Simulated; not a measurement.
# Collinear magnetic orders of EuZnGe, part 2 of 2

Aim: find out whether EuZnGe carries moments, and which collinear order costs least.

Plane-wave spin-polarised DFT; first run at LDA with U = 6 eV on Eu f; each input names its own settings.

So far, largest site moment (μB): step 2 (order 1, typed as ferro ++) 6.88; step 3 (run 2 (antiferro +−)) 6.88; step 4 (start 3: antiferro q=(0,0,1/2) +−+−) 6.89.

**5. Order 4, typed as antiferro q=(0,1/2,1/2) +−+−**

Level of this step: LDA with U = 6 eV on Eu f; plane-wave spin-polarised DFT, collinear, default PAW files, self-consistent single point.

The cell is doubled to 12 atoms to hold this order.

This run holds the same structure in another cell (b 4.503 → 9.005 Å, c 15.359 → 8.902 Å, α 90.0 → 59.6°, β 90.0 → 104.6°).

input.yaml reads:

```yaml
crystal:
  lattice:
    - [4.5026879163, 0.0, 0.0]
    - [-4.5026879162, 7.7988842416, 0.0]
    - [-2.2513439581, 3.8994421208, 7.679618]
  atoms:
    - { symbol: Eu, position: [0.0, 0.9986525, 0.002695], spin: 7.0 }
    - { symbol: Eu, position: [0.0, 0.4986525, 0.002695], spin: -7.0 }
    - { symbol: Eu, position: [0.0, 0.7486525, 0.502695], spin: 7.0 }
    - { symbol: Eu, position: [0.0, 0.2486525, 0.502695], spin: -7.0 }
    - { symbol: Zn, position: [0.66666667, 0.777927165, 0.777479] }
    - { symbol: Zn, position: [0.66666667, 0.277927165, 0.777479] }
    - { symbol: Zn, position: [0.33333333, 0.194593835, 0.277479] }
    - { symbol: Zn, position: [0.33333333, 0.694593835, 0.277479] }
    - { symbol: Ge, position: [0.66666667, 0.056754165, 0.219825] }
    - { symbol: Ge, position: [0.66666667, 0.556754165, 0.219825] }
    - { symbol: Ge, position: [0.33333333, 0.973420835, 0.719825] }
    - { symbol: Ge, position: [0.33333333, 0.473420835, 0.719825] }
magnetization:
  spin_polarized: true
kpoints:
  mp_grid: { grid: [9, 9, 9] }
hamiltonian:
  xc: lda
  hubbard:
    sites: [{ species: Eu, l: f, u_eff: 6.0 }]
    projectors: ortho-atomic
scf:
  occupations: { method: fermi_dirac, width: 0.05 }
checkpoint:
  write: ground.run
  compress: false
  write_wavefunctions: false
  write_every: 100000
```

Command:

```console
$ dft run input.yaml --threads 4 --pin off --max-ram 8192MiB --backend cpu --events-out ev --progress --plain --runs-dir out
```

Numbers of over 12 decimals in the logs are rounded to 6 here.

The program printed:

```text
Engine: dft, aarch64-unknown-linux-gnu
Pseudopotentials: kind: paw
Pseudopotential: Eu, paw, valence charge 17, recommended cutoff 420 eV (normal), Eu.paw
Pseudopotential: Zn, paw, valence charge 12, recommended cutoff 420 eV (normal), Zn.paw
Pseudopotential: Ge, paw, valence charge 14, recommended cutoff 420 eV (normal), Ge.paw
Functional definition: SPW92
  exchange = slater_x
  correlation = pw_c
Crystal: 12 atoms, lattice volume = 269.677 Å³
Basis set: ecut = 420 eV, 5263 PW (Γ)
[...]
SCF iter  11: F=—  HF=-64115.815445 eV  |F-HF|=—  |Δ(HF+E_count)|=   5.50e-6  Δρ=8.82e-5 (↑8.82e-5 ↓8.82e-5)  dr2=5.91e-5  dr2_m=1.42e-6  M=0.000 μB ∫|m|=28.491 μB  β_m=0.67  ethr=7.23e-8  ⟨swp⟩=2.0  Hψ=32622  notcnv=0  defer=4894
SCF iter  12: F=—  HF=-64115.815524 eV  |F-HF|=—  |Δ(HF+E_count)|=   7.93e-5  Δρ=2.03e-5 (↑2.03e-5 ↓2.03e-5)  dr2=5.56e-6  dr2_m=1.08e-7  M=0.000 μB ∫|m|=28.492 μB  β_m=0.83  ethr=3.44e-8  ⟨swp⟩=2.1  Hψ=34551  notcnv=0  defer=4894
SCF iter  13: F=—  HF=-64115.815524 eV  |F-HF|=—  |Δ(HF+E_count)|=   6.19e-8  Δρ=7.25e-6 (↑7.25e-6 ↓7.25e-6)  dr2=5.38e-7  dr2_m=7.66e-9  M=0.000 μB ∫|m|=28.492 μB  β_m=0.79  ethr=3.23e-9  ⟨swp⟩=2.0  Hψ=37345  notcnv=0  defer=4894
```

Run time: 5 min. Hardware: 4 threads of Arm Neoverse V2, shared host; peak memory 7.2 GiB.

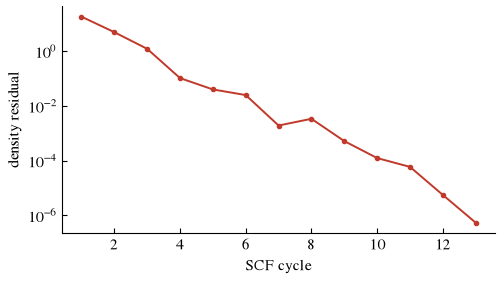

Residual by cycle in this run.

The run was cut off at its time limit.

After 13 cycles the residual stands at 5.4e-7.

**6. Order 5, typed as antiferro q=(0,1/2,0) +−−+**

The cell is doubled to 12 atoms to hold this order.

This run holds the same structure in another cell (b 4.503 → 9.005 Å, c 15.359 → 7.680 Å).

input.yaml, the sections that differ from step 5:

```yaml
crystal:
  lattice:
    - [4.5026879163, 0.0, 0.0]
    - [-4.5026879162, 7.7988842416, 0.0]
    - [0.0, 0.0, 7.679618]
  atoms:
    - { symbol: Eu, position: [0.0, 0.0, 0.002695], spin: 7.0 }
    - { symbol: Eu, position: [0.0, 0.5, 0.002695], spin: -7.0 }
    - { symbol: Eu, position: [0.0, 0.0, 0.502695], spin: -7.0 }
    - { symbol: Eu, position: [0.0, 0.5, 0.502695], spin: 7.0 }
    - { symbol: Zn, position: [0.66666667, 0.166666665, 0.777479] }
    - { symbol: Zn, position: [0.66666667, 0.666666665, 0.777479] }
    - { symbol: Zn, position: [0.33333333, 0.333333335, 0.277479] }
    - { symbol: Zn, position: [0.33333333, 0.833333335, 0.277479] }
    - { symbol: Ge, position: [0.66666667, 0.166666665, 0.219825] }
    - { symbol: Ge, position: [0.66666667, 0.666666665, 0.219825] }
    - { symbol: Ge, position: [0.33333333, 0.333333335, 0.719825] }
    - { symbol: Ge, position: [0.33333333, 0.833333335, 0.719825] }
kpoints:
  mp_grid: { grid: [10, 5, 6] }
# magnetization, hamiltonian, scf, checkpoint: as in step 5
```

The program printed:

```text
Engine: dft, aarch64-unknown-linux-gnu
Pseudopotentials: kind: paw
Pseudopotential: Eu, paw, valence charge 17, recommended cutoff 420 eV (normal), Eu.paw
Pseudopotential: Zn, paw, valence charge 12, recommended cutoff 420 eV (normal), Zn.paw
Pseudopotential: Ge, paw, valence charge 14, recommended cutoff 420 eV (normal), Ge.paw
Functional definition: SPW92
  exchange = slater_x
  correlation = pw_c
Crystal: 12 atoms, lattice volume = 269.677 Å³
Basis set: ecut = 420 eV, 5253 PW (Γ)
[...]
iteration 1: the SCF starts in the orbital order of the open f shells that the search before it chose, by its bands or by converging an SCF in each of two, with that order's moments; no other order was found more than 0.2 meV higher (one found slightly lower counts as degenerate)
preconditioner: auto → Kerker (q_TF=auto, 2.531 Å⁻¹)  [metal: Δε(μ)=0.022 eV  Ē_g=16.039 eV  σ=0.050 eV  W_gap=0.11  n_scr=70 (ndim 8)  ℏωp=29.0 eV  f_vac=0.000  D(μ)=1.33/eV (n_scr^D=4)]
spin=Collinear: Kerker preconditioning applied to the charge; magnetization (m = ρ↑ − ρ↓) channel mixes plain (no charge-response kernel on spin).
Error: SIGTERM received: cancelled by the caller after 1 completed SCF iterations
```

The job ended after 4.9 min (4 threads; peak memory 4.2 GiB).

The run was cut off at its time limit.

The program's message: “Error: SIGTERM received: cancelled by the caller after 1 completed SCF iterations”

**7. Run 6 (antiferro q=(0,1/2,0) +−+−)**

The cell is doubled to 12 atoms to hold this order.

This run holds the same structure in another cell (b 4.503 → 9.005 Å, c 15.359 → 7.680 Å).

input.yaml, as its differences from that of step 6:

```diff
@@ -8,4 +8,4 @@
     - { symbol: Eu, position: [0.0, 0.5, 0.002695], spin: -7.0 }
-    - { symbol: Eu, position: [0.0, 0.0, 0.502695], spin: -7.0 }
-    - { symbol: Eu, position: [0.0, 0.5, 0.502695], spin: 7.0 }
+    - { symbol: Eu, position: [0.0, 0.0, 0.502695], spin: 7.0 }
+    - { symbol: Eu, position: [0.0, 0.5, 0.502695], spin: -7.0 }
     - { symbol: Zn, position: [0.66666667, 0.166666665, 0.777479] }
```

The program printed:

```text
Engine: dft, aarch64-unknown-linux-gnu
Pseudopotentials: kind: paw
Pseudopotential: Eu, paw, valence charge 17, recommended cutoff 420 eV (normal), Eu.paw
Pseudopotential: Zn, paw, valence charge 12, recommended cutoff 420 eV (normal), Zn.paw
Pseudopotential: Ge, paw, valence charge 14, recommended cutoff 420 eV (normal), Ge.paw
Functional definition: SPW92
  exchange = slater_x
  correlation = pw_c
Crystal: 12 atoms, lattice volume = 269.677 Å³
Basis set: ecut = 420 eV, 5253 PW (Γ)
[...]
SCF iter   3: F=—  HF=-64115.828308 eV  |F-HF|=—  |Δ(HF+E_count)|=   3.69e-3  Δρ=4.12e-4 (↑4.07e-4 ↓4.12e-4)  dr2=2.60e-3  dr2_m=6.15e-5  M=-0.000 μB ∫|m|=28.581 μB  β_m=0.36  ethr=5.81e-7  ⟨swp⟩=2.8  Hψ=34852  notcnv=0
SCF iter   4: F=—  HF=-64115.827610 eV  |F-HF|=—  |Δ(HF+E_count)|=   6.99e-4  Δρ=1.43e-4 (↑1.43e-4 ↓1.43e-4)  dr2=6.02e-4  dr2_m=1.71e-6  M=-0.000 μB ∫|m|=28.578 μB  β_m=0.67  ethr=5.81e-7  ⟨swp⟩=2.2  Hψ=34522  notcnv=0  defer=8
Error: SIGTERM received: cancelled by the caller after 4 completed SCF iterations
```

Run time: 5 min. Hardware: 4 threads; peak memory 4.2 GiB.

The run was cut off at its time limit.

The program's message: “Error: SIGTERM received: cancelled by the caller after 4 completed SCF iterations”

**8. Ranking**

Lowest of the starts tried; no proof of the ground state. Ranking, by row:

| typed order | final state | order kept | energy over the lowest (meV an atom) | energy (meV a magnetic atom) | largest moment (μB) | net moment (μB a cell) | atoms |
| --- | --- | --- | --- | --- | --- | --- | --- |
| ferro ++ | ferromagnetic | yes | 0 | 0 | 6.879 | 14.05 | 6 |
| antiferro q=(0,0,1/2) +-+- | antiferromagnetic | yes | 0.429 | 1.288 | 6.886 | 0 | 12 |
| antiferro +- | antiferromagnetic | yes | 2.146 | 6.437 | 6.88 | 0 | 6 |

**9. Do the couplings give these energies?**

Couplings from a run on the lowest state (constrained moments), the nearest shells, then any above a tenth of the largest J:

| pair | distance (Å) | mean J (meV) | range within the shell (meV) |
| --- | --- | --- | --- |
| Eu–Eu | 3.84 | 0.967 | 0 |
| Eu–Eu | 4.50 | 0.0420 | 0 |
| Eu–Eu | 5.92 | 0.117 | 0 |
| Eu–Eu | 7.68 | 0.0649 | 0 |
| Eu–Eu | 7.80 | -0.0543 | 0 |
| Eu–Eu | 8.69 | 0.00638 | 0.063 |
| Eu–Eu | 8.90 | -0.0481 | 0 |
| Eu–Eu | 9.01 | 0.0176 | 0 |

With E = −Σ J e·e over ordered pairs, summed pair by pair out to 11.84 Å, the orders cost (meV a magnetic atom):

| typed order | self-consistent | from the couplings |
| --- | --- | --- |
| ferro ++ | 0.0 | 0.0 |
| antiferro q=(0,0,1/2) +-+- | 1.3 | 2.0 |
| antiferro +- | 6.4 | 7.2 |

**10. What came out**

```yaml
lowest_state_found: ferromagnetic (typed ferro ++)
largest_site_moment_in_that_state: 6.88 μB
net_moment_a_cell_in_that_state: 14.1 μB
next_state: antiferromagnetic, 1.29 meV a magnetic atom higher
```

What this shows: Of the runs that finished, the ferromagnetic state from the start «ferro ++» lies lowest, with moments up to 6.88 μB, 1.3 meV a magnetic atom below the next, an antiferromagnetic state. The two lowest states lie so close that the mesh, the functional or spin–orbit coupling could swap them. The moments on Eu change by no more than 1 % between the orders, so they keep their size. A coupling run on the lowest state with moments reads a negative rotation (-1.1 meV a cell at q = (0.00, 0.00, 0.17) of its cell, a point of a coarse mesh), so another order, collinear or not, may lie lower; for orders in the ranking the self-consistent energies outweigh this reading. The couplings rank the orders as the self-consistent runs do; the largest miss is 0.754 meV, on an order at 6.44 meV. Not in the ranking, since the run did not finish: «antiferro q=(0,1/2,1/2) +−+−», «antiferro q=(0,1/2,0) +−−+» and «antiferro q=(0,1/2,0) +−+−».

What this leaves open: Only free energies at a smearing of 0.05 eV are compared; with states at the Fermi level the differences shift at zero width. Only 3 distinct collinear end states were compared; further patterns, canted and longer-period orders are not in the ranking. The cell is a computed entry of a database, at its computed volume; whether it is the phase that this substance takes at low temperature was not checked, so the results belong to this structure alone. The 4f shell is half filled, so it carries no orbital moment to first order.

[Logs and program files are shortened in this print: banners, set-up blocks, solver, clock and traceback lines can be left out without a mark of their own.]

[Logs are printed without paths, hosts, clocks, repeated set-up lines and the standing remarks that a program may print on its own settings, such as how far it seeks lower states.]

[Hosts, paths, dates, database ids (printed as entryN), source tags and the programs' standing remarks are cut or masked in the printed files.]

[Where a cell is said to come from a database of computed structures, the database is the Materials Project.]
